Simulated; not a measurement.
Here is a crystal structure:

Space group Cmmm (No. 65). a = 5.649 Å, b = 5.763 Å, c = 5.698 Å, α = 90.00°, β = 90.00°, γ = 90.00°
```
atom  site  symmetry       x       y       z
  Ce    2a       mmm  0.0000  0.0000  0.0000
   S    2d       mmm  0.0000  0.0000  0.5000
   S    2b       mmm  0.5000  0.0000  0.0000
  Th    2c       mmm  0.5000  0.0000  0.5000
```

Before looking at a picture, describe the arrangement of atoms.

Answer. Formula: CeThS₂. It belongs to space group Cmmm (No. 65) and has a base-centred orthorhombic lattice. The cell holds 8 atoms (2 Ce, 2 Th, 4 S), Z = 2. Ce is coordinated by six S in an octahedral arrangement at 2.82 to 2.88 Å. Each Th has six S in an octahedral arrangement at 2.82 to 2.88 Å. S takes two kinds of site: 2d with four Th and two Ce in an octahedral arrangement (2.82 to 2.88 Å to Th, 2.85 Å to Ce); 2b with four Ce and two Th in an octahedral arrangement (2.82 to 2.88 Å to Ce, 2.85 Å to Th). The bonds build a three-dimensional framework.

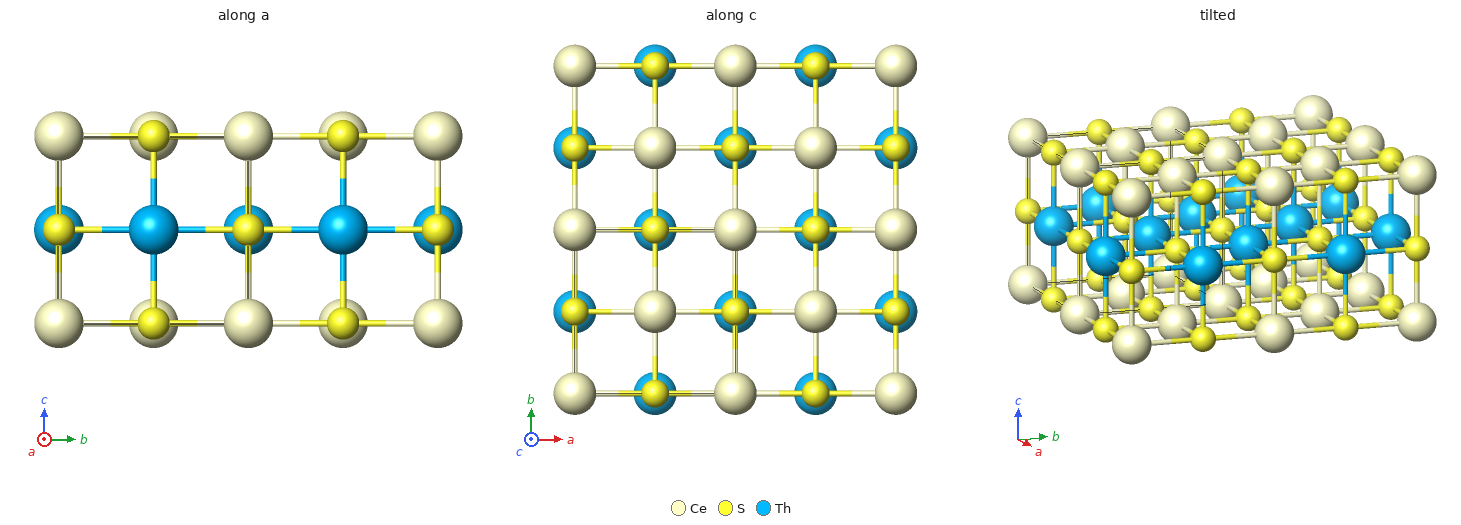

The image is a ball-and-stick drawing of a crystal, viewed along the a axis, along the c axis and slightly off an axis. The solid frame is a single conventional unit cell within a 2×2×1 block.

Its origin is a structure listed in the Materials Project. The cell was then strained or its atoms displaced on purpose. It was run through an electronic-structure code as a DFT input.

The PBE single point behind this (4 atoms in its input) needed 37 s of wall time on 2 threads of Arm Neoverse V1, with a peak memory of 0.67 GiB. Launch command: `dft run input.yaml --threads 2 --pin off --max-ram 2662MiB --backend cpu --events-out ev --progress --plain --runs-dir out`. The host was shared, so the time is rough. The program was a development build.
